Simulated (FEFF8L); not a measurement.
# EXAFS of CoSi₂ at the Si K edge

CoSi₂ (space group Fm3̄m, No. 225), a = 5.356 Å. The EXAFS of the Si atoms was computed with FEFF from the structure: scattering paths within 4.8 Å, amplitude factor 1. Left: the oscillations, weighted by k². Right: the size of their Fourier transform over k from 3 to 11.5 1/Å. Ticks at the foot mark the neighbours' distances.

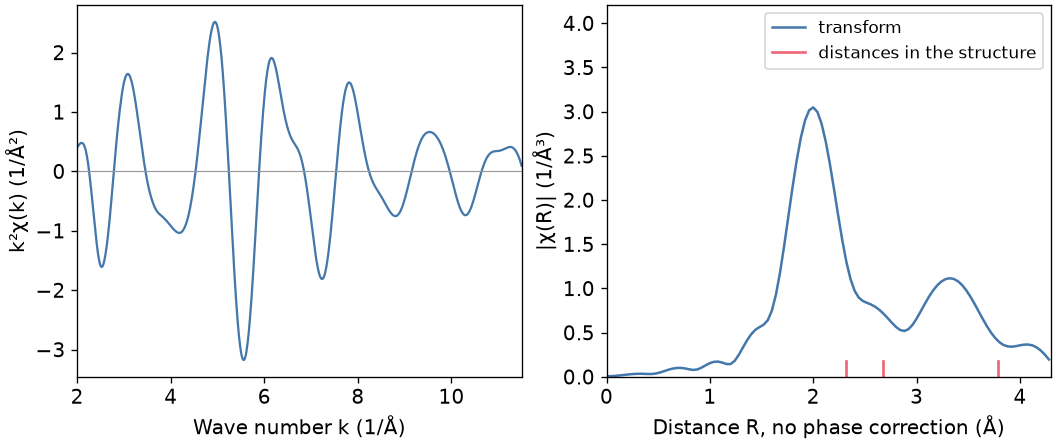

The nearest neighbours are four Co at 2.32 Å, six Si at 2.68 Å and 12 Si at 3.79 Å. The transform's peaks needn't stand at these distances: no phase correction is made, shells interfere, scattering over several neighbours adds peaks of its own, and a heavy neighbour alone can give two peaks. The curves are for 300 K; the thermal damping follows a Debye model with 500 K, an assumed value. As all pairs share one Debye temperature, stiff bonds come out too soft and soft ones too stiff.

Cost of the run (FEFF8L, EXAFS paths, CoSi2, core hole full): 10 s of wall time on 1 thread of Intel Xeon 6975P-C (Granite Rapids), shared host.
